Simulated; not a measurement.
# CdTe: n-type power factor against doping

CdTe (space group P6₃mc, No. 186); a = 4.524 Å and c = 7.427 Å, at 300 K. The bands were computed in the unnamed code with r²SCAN on 18 × 18 × 8 k-points. The curves assume rigid bands and one relaxation time τ for all carriers. The cell was relaxed with LDA.

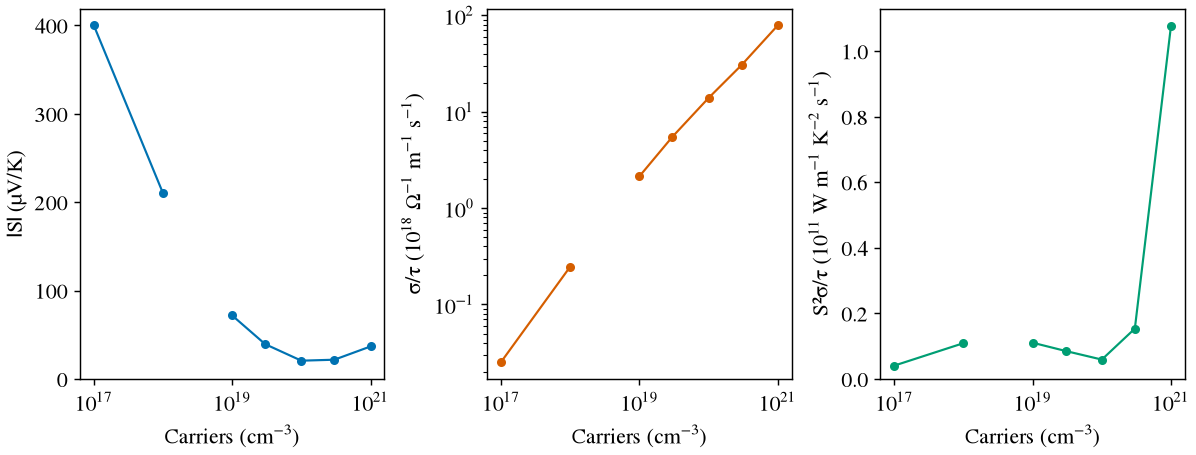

Here S²σ/τ still rises at 10²¹ cm⁻³, the heaviest doping shown, where |S| is 37 µV/K. To turn this into a power factor one needs τ, which these bands don't give: with τ = 10 fs it would be 11 µW cm⁻¹ K⁻². Whether the crystal can be doped that far is another question. Points that the mesh of k-points doesn't resolve are missing. The runs have no spin–orbit coupling. CdTe usually takes another structure.

Wall times in the study that this comes from, which may hold more runs than are used here (unnamed code, r2SCAN, CdTe, 4 atoms, k-mesh 9×9×6, cutoff 500 eV), all on 2 threads of Arm Neoverse N1, shared host:

| run | dense mesh | runs | wall time |
| --- | --- | --- | --- |
| SCF | – | 2 | 44 to 57 s each |
| SCF, dense-mesh levels and bands, from a saved state | 18×18×8 | 1 | 3.5 min |
| SCF and states at listed k-points, from a saved state | – | 1 | 2.1 min |
